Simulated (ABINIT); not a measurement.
Effective mass calculation of ScF3 (part 1 of 3)

The run: effective mass calculation of ScF3 (R32, 4 atoms in the cell). Method and program: Kohn-Sham DFT of a periodic cell, PBEsol, JTH PAW PBE v2.0, no spin polarisation (ABINIT 10.8.3).

The structure derives from an entry of the Crystallography Open Database. The geometry was changed: volume scaled by 0.96.

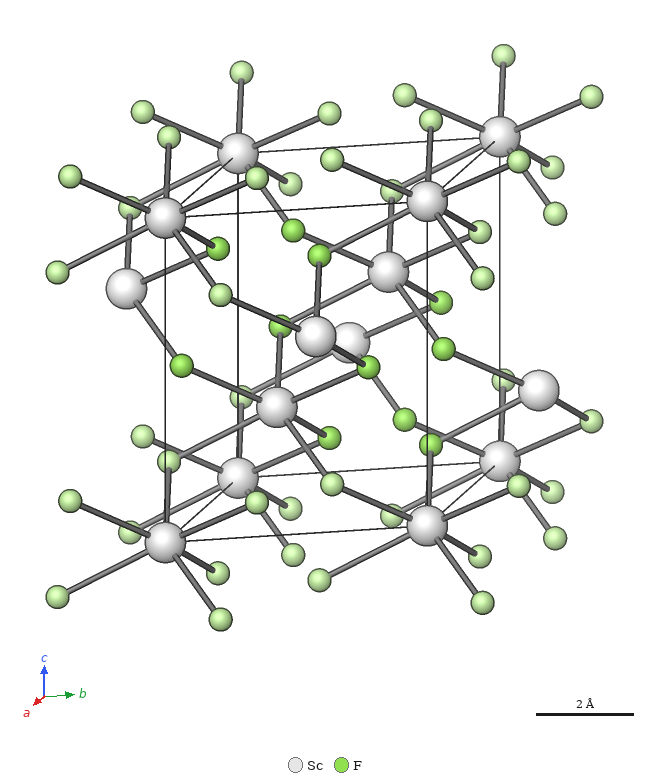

Figure 1. The structure (ball-and-stick view of the cell 3 times as large as that of the calculation, set on its symmetry axes, seen slightly off an axis; neighbours outside the cell are drawn fainter).

**Input**
```
# Datasets
ndtset 3

# Pseudopotentials
pp_dirpath "./"
pseudos "Sc.GGA_PBE-JTH.xml, F.GGA_PBE-JTH.xml"

# Structure
acell 3*1.0 Angstrom
rprim
     2.7951220010     1.6137644397     2.3076482087
    -2.7951220010     1.6137644397     2.3076482087
     0.0000000000    -3.2275288794     2.3076482087
ntypat 2
znucl 21 9
natom 4
typat 1 2 2 2
chkprim 0
chksymtnons 0
tolsym 1.0e-6
xred
            0.0            0.0            0.0
   0.2750000000   0.7250000000            1/2
   0.7250000000            1/2   0.2750000000
            1/2   0.2750000000   0.7250000000

# Plane-wave basis
ecut 23.0
pawecutdg 45.0

# Exchange and correlation
ixc -116133

# Bands and occupations
occopt 1

# SCF cycle
nstep 80
diemac 6.0

# Output
iomode 3
prteig 0
prtebands 0

# Dataset 1: ground state
kptopt1 1
ngkpt1 5 5 5
nshiftk1 1
shiftk1 0.0 0.0 0.0
nband1 16
tolvrs1 1.0e-11
prtden1 1
prtwf1 0

# Datasets 2 and 3: the band edges
kptopt2 0
nkpt2 2
kpt2
  0.4000000000 0.2000000000 0.2000000000
  -0.4000000000 0.2000000000 0.0
istwfk2 2*1
nband2 22
getden2 1
kptopt3 0
nkpt3 2
kpt3
  0.4000000000 0.2000000000 0.2000000000
  -0.4000000000 0.2000000000 0.0
istwfk3 2*1
nband3 22
getden3 1

# Dataset 2: bands at fixed density
iscf2 -2
nbdbuf2 2
tolwfr2 1.0e-20
nstep2 200

# Dataset 3: effective masses
iscf3 -3
getwfk3 2
rfelfd3 2
rfdir3 1 1 1
nqpt3 1
qpt3 0.0 0.0 0.0
tolwfr3 1.0e-20
nbdbuf3 2
nstep3 200
efmas3 1
efmas_bands3 16 16 17 17
efmas_calc_dirs3 1
efmas_n_dirs3 5
efmas_dirs3
  1 0 0
  0 1 0
  0 0 1
  1 1 0
  1 1 1
efmas_ntheta3 60
prtwf3 0
prtden3 0
prtpot3 0
```

Launch command:
```bash
abinit run.abi > log 2>&1
```

**The program's output**
```
.Version 10.8.3 of ABINIT
 DATASET    1 : space group R3 2 (#155); Bravais hR (rhombohedral)
================================================================================
 Values of the parameters that define the memory need for DATASET  1.
     intxc =       0    ionmov =       0      iscf =      17    lmnmax =      18
     lnmax =       6     mgfft =      36  mpssoang =       3    mqgrid =    3001
     natom =       4  nloc_mem =       2    nspden =       1   nspinor =       1
    nsppol =       1      nsym =       6    n1xccc =       1    ntypat =       2
    occopt =       1   xclevel =       2
       mpw =        2245          nfft =       46656          nkpt =          19
 PAW method is used; the additional fine FFT grid is defined by:
   mgfftf=        48    nfftf =    110592
================================================================================
================================================================================

 DATASET    2 : space group R3 2 (#155); Bravais hR (rhombohedral)
================================================================================
 Values of the parameters that define the memory need for DATASET  2.
     intxc =       0    ionmov =       0      iscf =      -2    lmnmax =      18
     lnmax =       6     mgfft =      36  mpssoang =       3    mqgrid =    3001
     natom =       4  nloc_mem =       2    nspden =       1   nspinor =       1
    nsppol =       1      nsym =       6    n1xccc =       1    ntypat =       2
    occopt =       1   xclevel =       2
       mpw =        2219          nfft =       46656          nkpt =           2
 PAW method is used; the additional fine FFT grid is defined by:
   mgfftf=        48    nfftf =    110592
================================================================================
================================================================================

 DATASET    3 : space group R3 2 (#155); Bravais hR (rhombohedral)
================================================================================
 Values of the parameters that define the memory need for DATASET  3 (RF).
     intxc =       0      iscf =      -3    lmnmax =      18     lnmax =       6
     mgfft =      36  mpssoang =       3    mqgrid =    3001     natom =       4
  nloc_mem =       2    nspden =       1   nspinor =       1    nsppol =       1
      nsym =       6    n1xccc =       1    ntypat =       2    occopt =       1
   xclevel =       2
      nfft =       46656          nkpt =           2
================================================================================
================================================================================

--------------------------------------------------------------------------------
------------- Echo of variables that govern the present computation ------------
--------------------------------------------------------------------------------
 -outvars: echo values of preprocessed input variables --------
            acell      1.8897261259E+00  1.8897261259E+00  1.8897261259E+00 Bohr
              amu      4.49559100E+01  1.89984032E+01
          chkprim           0
      chksymtnons           0
           diemac      6.00000000E+00
             ecut      2.30000000E+01 Hartree
           getden1          0
           getden2          1
           getden3          1
           getwfk1          0
           getwfk2          0
           getwfk3          2
             iscf1         17
             iscf2         -2
             iscf3         -3
              ixc     -116133
           jdtset        1    2    3
           kptopt1          1
           kptopt2          0
           kptopt3          0
         kptrlatt        5    0    0      0    5    0      0    0    5
          kptrlen1     3.74887836E+01
          kptrlen2     3.00000000E+01
          kptrlen3     3.00000000E+01
            natom           4
            nband1         16
            nband2         22
            nband3         22
           nbdbuf1          0
           nbdbuf2          2
           nbdbuf3          2
           ndtset           3
            ngfft          36      36      36
          ngfftdg          48      48      48
             nkpt1         19
             nkpt2          2
             nkpt3          2
             nqpt1          0
             nqpt2          0
             nqpt3          1
            nstep1         80
            nstep2        200
            nstep3        200
             nsym           6
           ntypat           2
        optdriver1          0
        optdriver2          0
        optdriver3          1
        pawecutdg      4.50000000E+01 Hartree
         pawxcdev           0
           prtden1          1
           prtden2          1
           prtden3          0
        prtebands           0
           prteig           0
            prtwf1          0
            prtwf2          1
            prtwf3          0
           rfelfd1          0
           rfelfd2          0
           rfelfd3          2
            rprim      2.7951220010E+00  1.6137644397E+00  2.3076482087E+00
                      -2.7951220010E+00  1.6137644397E+00  2.3076482087E+00
                       0.0000000000E+00 -3.2275288794E+00  2.3076482087E+00
           shiftk1     0.00000000E+00  0.00000000E+00  0.00000000E+00
           shiftk2     5.00000000E-01  5.00000000E-01  5.00000000E-01
           shiftk3     5.00000000E-01  5.00000000E-01  5.00000000E-01
          spgroup         155
           tolsym      1.00000000E-06
           tolvrs1     1.00000000E-11
           tolvrs2     0.00000000E+00
           tolvrs3     0.00000000E+00
           tolwfr1     0.00000000E+00
           tolwfr2     1.00000000E-20
           tolwfr3     1.00000000E-20
            typat      1  2  2  2
           useylm           1
           xangst      0.0000000000E+00  0.0000000000E+00  0.0000000000E+00
                      -1.2578049004E+00  2.3500188930E-16  3.4614723130E+00
                       6.2890245022E-01  1.0892909968E+00  3.4614723130E+00
                       6.2890245022E-01 -1.0892909968E+00  3.4614723130E+00
            xcart      0.0000000000E+00  0.0000000000E+00  0.0000000000E+00
                      -2.3769067817E+00  4.4408920985E-16  6.5412346641E+00
                       1.1884533908E+00  2.0584616554E+00  6.5412346641E+00
                       1.1884533908E+00 -2.0584616554E+00  6.5412346641E+00
             xred      0.0000000000E+00  0.0000000000E+00  0.0000000000E+00
                       2.7500000000E-01  7.2500000000E-01  5.0000000000E-01
                       7.2500000000E-01  5.0000000000E-01  2.7500000000E-01
                       5.0000000000E-01  2.7500000000E-01  7.2500000000E-01
            znucl       21.00000    9.00000

================================================================================

 chkinp: Checking input parameters for consistency, jdtset=   1.

 chkinp: Checking input parameters for consistency, jdtset=   2.

 chkinp: Checking input parameters for consistency, jdtset=   3.

================================================================================
== DATASET  1 ==================================================================

--- !DatasetInfo
iteration_state: {dtset: 1, }
dimensions: {natom: 4, nkpt: 19, mband: 16, nsppol: 1, nspinor: 1, nspden: 1, mpw: 2245, }
cutoff_energies: {ecut:  23.0, pawecutdg:  45.0, }
electrons: {nelect:   3.20000000E+01, charge:   0.00000000E+00, occopt:   1.00000000E+00, tsmear:   1.00000000E-02, }
meta: {optdriver: 0, ionmov: 0, optcell: 0, iscf: 17, paral_kgb: 0, }
...

 Real(R)+Recip(G) space primitive vectors, cartesian coordinates (Bohr,Bohr^-1):
 R(1)=  5.2820151  3.0495728  4.3608231  G(1)=  0.0946608  0.0546525  0.0764382
 R(2)= -5.2820151  3.0495728  4.3608231  G(2)= -0.0946608  0.0546525  0.0764382
 R(3)=  0.0000000 -6.0991456  4.3608231  G(3)=  0.0000000 -0.1093049  0.0764382
 Unit cell volume ucvol=  4.2146194E+02 bohr^3
 Angles (23,13,12)=  8.95750000E+01  8.95750000E+01  8.95750000E+01 degrees

 Coarse grid specifications (used for wave-functions):

 getcut: wavevector=  0.0000  0.0000  0.0000  ngfft=  36  36  36
         ecut(hartree)=     23.000   => boxcut(ratio)=   2.22416

 getcut : COMMENT -
  Note that boxcut > 2.2 ; recall that boxcut=Gcut(box)/Gcut(sphere) = 2
  is sufficient for exact treatment of convolution.
  Such a large boxcut is a waste : you could raise ecut
  e.g. ecut=   28.444579 Hartrees makes boxcut=2

 Fine grid specifications (used for densities):

 getcut: wavevector=  0.0000  0.0000  0.0000  ngfft=  48  48  48
         ecut(hartree)=     45.000   => boxcut(ratio)=   2.12013

--- Pseudopotential description ------------------------------------------------
- pspini: atom type   1  psp file is ./Sc.GGA_PBE-JTH.xml
 Pseudopotential format is: paw10
 basis_size (lnmax)=  6 (lmn_size= 18), orbitals=   0   0   1   1   2   2
 Spheres core radius: rc_sph= 2.41050872
 Shapefunction is BESSEL type: shapef(r,l)=aa(1,l)*jl(q(1,l)*r)+aa(2,l)*jl(q(2,l)*r)
 Radius for shape functions =  2.10063212
 Compensation charge density is not taken into account in XC energy/potential

- pspini: atom type   2  psp file is ./F.GGA_PBE-JTH.xml
 Pseudopotential format is: paw10
 basis_size (lnmax)=  4 (lmn_size=  8), orbitals=   0   0   1   1
 Spheres core radius: rc_sph= 1.40288605
 Shapefunction is SIN type: shapef(r)=[sin(pi*r/rshp)/(pi*r/rshp)]**2
 Radius for shape functions =  1.20455331
 Compensation charge density is not taken into account in XC energy/potential

   1.05059005E+03                                ecore*ucvol(ha*bohr**3)
--------------------------------------------------------------------------------

================================================================================

--- !BeginCycle
iteration_state: {dtset: 1, }
solver: {iscf: 17, nstep: 80, nline: 4, wfoptalg: 10, }
tolerances: {tolvrs: 1.00E-11, }
...

     iter   Etot(hartree)      deltaE(h)  residm     nres2
 ETOT  1  -116.89651429044    -1.169E+02 1.148E+00 4.444E+02
 ETOT  2  -123.71140069884    -6.815E+00 5.266E+00 1.028E+03
 ETOT  3  -121.61421346000     2.097E+00 7.653E-01 3.503E+02
 ETOT  4  -120.71357284936     9.006E-01 2.352E-02 1.296E+02
 ETOT  5  -120.47610235492     2.375E-01 2.173E-03 9.553E+01
 ETOT  6  -120.13519662430     3.409E-01 6.757E-03 2.769E+01
 ETOT  7  -120.07063933892     6.456E-02 1.411E-03 1.870E+01
 ETOT  8  -120.05530350189     1.534E-02 1.228E-04 1.437E+01
 ETOT  9  -120.00126821041     5.404E-02 4.162E-03 3.417E-01
 ETOT 10  -120.02666034469    -2.539E-02 9.892E-03 1.977E+01
 ETOT 11  -120.08980661588    -6.315E-02 6.642E-03 1.060E+02
 ETOT 12  -120.06437735314     2.543E-02 1.007E-03 7.253E+01
 ETOT 13  -120.04595580884     1.842E-02 5.043E-03 4.257E+01
 ETOT 14  -120.03230266357     1.365E-02 9.424E-04 2.553E+01
 ETOT 15  -120.00744180994     2.486E-02 3.626E-03 3.012E+00
 ETOT 16  -120.00665068967     7.911E-04 3.230E-04 2.360E+00
 ETOT 17  -120.00310088977     3.550E-03 6.303E-04 4.116E-01
 ETOT 18  -120.00277971118     3.212E-04 1.634E-04 9.952E-02
 ETOT 19  -120.00384606706    -1.066E-03 2.050E-04 3.689E-01
 ETOT 20  -120.00295192765     8.941E-04 6.685E-05 5.580E-02
 ETOT 21  -120.00284439077     1.075E-04 4.643E-05 1.142E-02
 ETOT 22  -120.00289604353    -5.165E-05 1.044E-05 3.014E-02
 ETOT 23  -120.00284151749     5.453E-05 6.660E-06 3.137E-03
 ETOT 24  -120.00284167606    -1.586E-07 1.796E-07 1.173E-03
 ETOT 25  -120.00284041220     1.264E-06 2.613E-07 1.143E-04
 ETOT 26  -120.00284054235    -1.301E-07 4.958E-09 4.898E-05
 ETOT 27  -120.00284053219     1.017E-08 6.734E-09 7.410E-06
 ETOT 28  -120.00284052988     2.307E-09 1.609E-09 1.026E-06
 ETOT 29  -120.00284052957     3.124E-10 4.939E-10 5.341E-08
 ETOT 30  -120.00284052967    -9.939E-11 3.384E-11 1.904E-09
 ETOT 31  -120.00284052968    -1.461E-11 6.117E-12 7.902E-10
 ETOT 32  -120.00284052968     1.009E-12 4.051E-13 7.725E-11
 ETOT 33  -120.00284052968    -7.532E-13 3.221E-14 3.039E-11
 ETOT 34  -120.00284052968    -1.137E-13 1.487E-14 5.160E-13

 At SCF step   34       nres2   =  5.16E-13 < tolvrs=  1.00E-11 =>converged.

 Cartesian components of stress tensor (hartree/bohr^3)
  sigma(1 1)=  8.02956480E-04  sigma(3 2)=  0.00000000E+00
  sigma(2 2)=  8.02956480E-04  sigma(3 1)=  0.00000000E+00
  sigma(3 3)=  2.77870027E-04  sigma(2 1)=  0.00000000E+00

--- !ResultsGS
iteration_state: {dtset: 1, }
comment   : Summary of ground state results
lattice_vectors:
- [  5.2820151,   3.0495728,   4.3608231, ]
- [ -5.2820151,   3.0495728,   4.3608231, ]
- [  0.0000000,  -6.0991456,   4.3608231, ]
lattice_lengths: [   7.49776,    7.49776,    7.49776, ]
lattice_angles: [ 89.575,  89.575,  89.575, ] # degrees, (23, 13, 12)
lattice_volume:   4.2146194E+02
convergence: {deltae: -1.137E-13, res2:  5.160E-13, residm:  1.487E-14, diffor: null, }
etotal    :  -1.20002841E+02
entropy   :   0.00000000E+00
fermie    :   2.03862960E-02
cartesian_stress_tensor: # hartree/bohr^3
- [  8.02956480E-04,   0.00000000E+00,   0.00000000E+00, ]
- [  0.00000000E+00,   8.02956480E-04,   0.00000000E+00, ]
- [  0.00000000E+00,   0.00000000E+00,   2.77870027E-04, ]
pressure_GPa:  -1.8474E+01
xred      :
- [  0.0000E+00,   0.0000E+00,   0.0000E+00, Sc]
- [  2.7500E-01,   7.2500E-01,   5.0000E-01,  F]
- [  7.2500E-01,   5.0000E-01,   2.7500E-01,  F]
- [  5.0000E-01,   2.7500E-01,   7.2500E-01,  F]
cartesian_forces: # hartree/bohr
- [  3.46944695E-18,   1.47159694E-29,  -1.10092348E-18, ]
- [ -8.21469835E-02,   6.89278705E-19,  -3.63612345E-18, ]
- [  4.10734918E-02,   7.11413746E-02,   4.85021805E-18, ]
- [  4.10734918E-02,  -7.11413746E-02,  -1.13171116E-19, ]
force_length_stats: {min:   3.63993059E-18, max:   8.21469835E-02, mean:   6.16102376E-02, }
...

 Integrated electronic density in atomic spheres:
 ------------------------------------------------
 Atom  Sphere_radius  Integrated_density
    1        2.41051          8.63876175
    2        1.40289          5.57412220
    3        1.40289          5.57412220
    4        1.40289          5.57412220

================================================================================

 ----iterations are completed or convergence reached----

 Mean square residual over all n,k,spin=   13.961E-16; max=  14.870E-15
 reduced coordinates (array xred) for    4 atoms
       0.000000000000      0.000000000000      0.000000000000
       0.275000000000      0.725000000000      0.500000000000
       0.725000000000      0.500000000000      0.275000000000
       0.500000000000      0.275000000000      0.725000000000
 rms dE/dt=  3.0681E-01; max dE/dt=  4.3390E-01; dE/dt below (all hartree)
    1       0.000000000000     -0.000000000000      0.000000000000
    2       0.433901604893     -0.433901604893      0.000000000000
    3      -0.433901604893      0.000000000000      0.433901604893
    4       0.000000000000      0.433901604893     -0.433901604893

 cartesian coordinates (angstrom) at end:
    1      0.00000000000000     0.00000000000000     0.00000000000000
    2     -1.25780490045000     0.00000000000000     3.46147231305000
    3      0.62890245022500     1.08929099679750     3.46147231305000
    4      0.62890245022500    -1.08929099679750     3.46147231305000

 cartesian forces (hartree/bohr) at end:
    1      0.00000000000000     0.00000000000000    -0.00000000000000
    2     -0.08214698351123     0.00000000000000    -0.00000000000000
    3      0.04107349175562     0.07114137456478     0.00000000000000
    4      0.04107349175562    -0.07114137456478    -0.00000000000000
 frms,max,avg= 4.1073492E-02 8.2146984E-02   0.000E+00  0.000E+00  0.000E+00 h/b
```

Time and hardware: the ABINIT run behind this (4 atoms in its input) needed 78 s of wall time on one thread of Intel Xeon 6975P-C (Granite Rapids). The host was shared with other jobs, which can slow a run.
